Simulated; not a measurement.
# Band gap of WS2 (layers cut from the bulk crystal) from density functionals to GW, part 2 of 2

What gap does each level of theory give for WS2 (layers cut from the bulk crystal), and in what time?

Density functionals, hybrids and G0W0, plane waves, PAW. Known limits of the many-body steps: finite bands, screening cutoff and k mesh; no spin-orbit coupling in G0W0; screening cutoff under 40 eV in some runs.

So far. Step 3 (PBE+SOC on the 9×9×1 mesh): Over mesh and listed points the gap is 1.291 eV, from k = Γ to k = (0.167, 0.167, 0.000). The least direct gap found is 1.669 eV, at k = (0.333, 0.333, 0.000). On the 9×9×1 mesh alone the same run gives 1.386 eV, so that mesh misses an edge of PBE+SOC: 1.386 − 1.291 = +0.095 eV. PBE+SOC against PBE: 1.291 − 1.354 = −0.063 eV, with the same mesh, set of files (read in its fully relativistic form for the spin-orbit run) and cutoff, and both edges at the same k points.

### 5. G0W0@PBE, 9×9×1 mesh, 478 empty bands, screening to 70 eV, PAW set soft_1 files

G0W0 replaces the xc potential by a self-energy built once from the orbitals of the start. Levels are corrected in the window of bands that the input names, at points of the mesh.

This step: G0W0 on PBE, plane waves, PAW; PAW set soft_1.

input.yaml reads:

```yaml
crystal:
  lattice:
    - [3.1571023011, 0.0, 0.0]
    - [-1.5785511505, 2.7341307951, 0.0]
    - [0.0, 0.0, 41.7]
  atoms:
    - { symbol: S, position: [0.6666666667, 0.3333333333, 0.3892577191] }
    - { symbol: W, position: [0.3333333333, 0.6666666667, 0.4270625379] }
    - { symbol: S, position: [0.6666666667, 0.3333333333, 0.4648236041] }
    - { symbol: S, position: [0.3333333333, 0.6666666667, 0.5351763959] }
    - { symbol: W, position: [0.6666666667, 0.3333333333, 0.5729374621] }
    - { symbol: S, position: [0.3333333333, 0.6666666667, 0.6107422809] }
  periodic: [true, true, false]
kpoints:
  mp_grid: { grid: [9, 9, 1] }
hamiltonian:
  xc: pbe
  pseudopotentials: { kind: paw, paw: { folder: soft_1 } }
scf:
  occupations: { method: fixed }
  convergence: { dr2_threshold: 1.0e-10 }
gw:
  n_empty_bands: 478
  ecut_chi: 70.0
  qp_bands: [v2, c2]
  qp_kpoints: band_edges
  screening: { model: contour_deformation }
```

Started as:

```console
$ dft run input.yaml --threads 2 --pin off --max-ram 73728MiB --backend cuda --events-out ev --progress --plain --runs-dir out --devices 1 --max-vram 13GiB
```

Numbers of over 12 decimals in the logs are rounded to 6 here.

The program printed:

```text
GPUs: using 1 of 1 available (devices: 1).
[...]
GPU FFT provider: cuFFT
GPU libraries: cuBLAS 13.8.2, cuFFT 12.4.0, cuSOLVER 12.3.4
Crystal: 6 atoms, lattice volume = 359.952 Å³
Basis set: ecut = 420 eV, 6919 PW (Γ)
Bands: 32, of which v1, the nominal top of the filled ones, is band 26 counted from 1 (25 counted from 0)
Symmetry: 12 space group operations
[...]
k-points: 12 of 81
[...]
1    28     -2.9688   -13.4593    -3.7605   -17.8271  0.7441    -2.3527    -2.3615  root
[...]
11    25     -5.7589   -18.6476     0.6023   -17.9458  0.7510    -5.8585    -5.8583  root
    11    26     -5.6388   -18.9187     0.5571   -18.2900  0.7510    -5.7104    -5.7104  root
    11    27     -3.7598   -15.8446    -3.4748   -19.9125  0.7512    -3.1603    -3.1667  root
    11    28     -3.7598   -15.8446    -3.4748   -19.9125  0.7512    -3.1603    -3.1667  root
[key lines of the parts left out:]
SCF converged after 14 iterations
Free energy (F): -24384.981702 eV
Fermi energy:    -5.266244 eV
```

Wall time 58 s (1 × NVIDIA H100 80GB HBM3 (shared by 6 runs) with 2 threads of AMD EPYC 7R13 (Zen 3), shared host); peak memory 2.4 GiB.

This step gave:

```yaml
bands_summed: 504
plane_waves_in_the_screening_matrix: 477
g0w0_gap_over_the_corrected_points: 2.042 eV
k_of_the_valence_top: 0, 0, 0
k_of_the_conduction_bottom: 0.1111, 0.2222, 0
starting_gap_on_the_mesh: 1.451 eV
z_at_the_valence_top: 0.7503
z_at_the_conduction_bottom: 0.7557
least_direct_g0w0_gap_over_the_corrected_points: 2.544 eV
```

Over 9 of 12 irreducible mesh points the G0W0 gap is 2.042 eV, from k = Γ to k = (0.111, 0.222, 0.000). The PBE gap of this run on the mesh is 1.451 eV. The two states that bound the G0W0 gap lie that far apart at the start, so the correction of the gap is 2.042 − 1.451 = +0.591 eV.

### 6. The ladder

Each gap is the least one over the points named; times are wall times on shared hosts, not benchmarks. A G0W0 time includes the run's own self-consistent start. Runs with listed points see these and the mesh alone, so an edge that moves elsewhere is missed. Rows marked * are further runs, not shown as steps, whose inputs differ from the G0W0 step on the same start in the columns given; solver thresholds can differ too.

```csv
level,mesh,"files, cutoff","bands summed, screening",points,gap (eV),valence top,conduction bottom,least direct gap (eV),time
PBE,9×9×1,"soft_1 PAW, 420 eV",-,mesh and path,1.354,Γ,"(0.167, 0.167, 0.000)",1.879,6.2 s
PBE+SOC,9×9×1,"soft_1 PAW, 420 eV",-,mesh and listed points,1.291,Γ,"(0.167, 0.167, 0.000)",1.669,4.5 s
HSE06,9×9×1,"soft_1 PAW, 420 eV",-,mesh and listed points,1.922,Γ,"(0.167, 0.167, 0.000)",2.369,35 s
G0W0@PBE*,9×9×1,"soft_1 PAW, 420 eV","217, 38 eV",9 of 12 irreducible mesh points,2.000,Γ,"(0.111, 0.222, 0.000)",2.568,23 s
G0W0@PBE,9×9×1,"soft_1 PAW, 420 eV","504, 70 eV",9 of 12 irreducible mesh points,2.042,Γ,"(0.111, 0.222, 0.000)",2.544,58 s
```

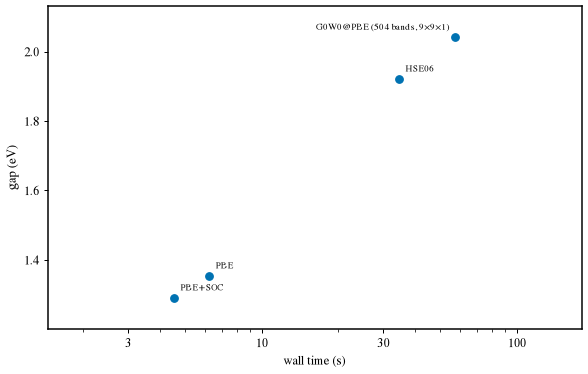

Gap against wall time for the runs shown as steps.

### 7. What came out

```json
{"PBE, over mesh and path": "1.354 eV", "PBE+SOC, over mesh and listed points": "1.291 eV", "HSE06, over mesh and listed points": "1.922 eV", "G0W0@PBE (504 bands, 9×9×1), over 9 of 12 irreducible mesh points": "2.042 eV", "known limits": "finite bands, screening cutoff and k mesh; no spin-orbit coupling in G0W0; screening cutoff under 40 eV in some runs"}
```

The rows run from 1.291 eV (PBE+SOC) to 2.042 eV (G0W0@PBE (504 bands, 9×9×1)). They differ in bands and screening cutoff of G0W0 and the points over which the gap was sought as well as in level, so only pairs that share these are like for like. PBE+SOC against PBE: 1.291 − 1.354 = −0.063 eV, with the same mesh, set of files (read in its fully relativistic form for the spin-orbit run) and cutoff, and both edges at the same k points. The spin-orbit run sees mesh and listed points alone, so its gap is an upper bound: the coupling can move an edge off these points, and the change over the zone, its sign included where it is small, is not known. HSE06 against PBE: 1.922 − 1.354 = +0.568 eV, with the same mesh, files and cutoff, and both edges at the same k points. G0W0@PBE (504 bands, 9×9×1) moves the gap of its own start on the mesh by 2.042 − 1.451 = +0.591 eV, between the same two levels. Over mesh and path, PBE puts the conduction bottom at k = (0.167, 0.167, 0.000), where no G0W0 correction was computed. The G0W0 gap over the whole zone is therefore not known from this run; at its settings it can only be equal to or under the 2.042 eV found, and no correction is carried over from another point. For the start itself the gap is 1.354 eV over mesh and path and 1.451 eV on the mesh of the G0W0 run. What spin-orbit coupling does to the G0W0 levels was not computed, so no sum with the G0W0 gap is formed. For G0W0@PBE: from 217 bands and 38 eV to 504 bands and 70 eV the gap moves by 2.042 − 2.000 = +0.042 eV; bands and screening cutoff rise together, so their parts are not told apart. Two runs can't test a law of convergence, so the limit is not known. The G0W0 runs are scalar-relativistic. No pair of G0W0 runs that differ in the mesh alone is shown (9×9×1 is a supercell whose nearest images lie 28 Å apart), so the error from the mesh is not known here. G0W0 is shown with one set of atomic data (soft_1 PAW), so the error from the files is not known here. A screening cutoff under 40 eV is crude: G0W0@PBE with 217 bands at 38 eV.

[Paths, hosts, dates, memory and timing lines, banners, echoed tables and standing remarks are left out of the program output.]

[Logs are printed without paths, hosts, clocks, repeated set-up lines and the standing remarks that a program may print on its own settings, such as how far it seeks lower states.]

[Runs of the session that timed out or met a known fault of the program may be left out.]

[Cells called generated may have been cut or substituted from an entry of the Crystallography Open Database or the Materials Project.]

[Hosts, paths, dates, database ids (printed as entryN), source tags and the programs' standing remarks are cut or masked in the printed files.]
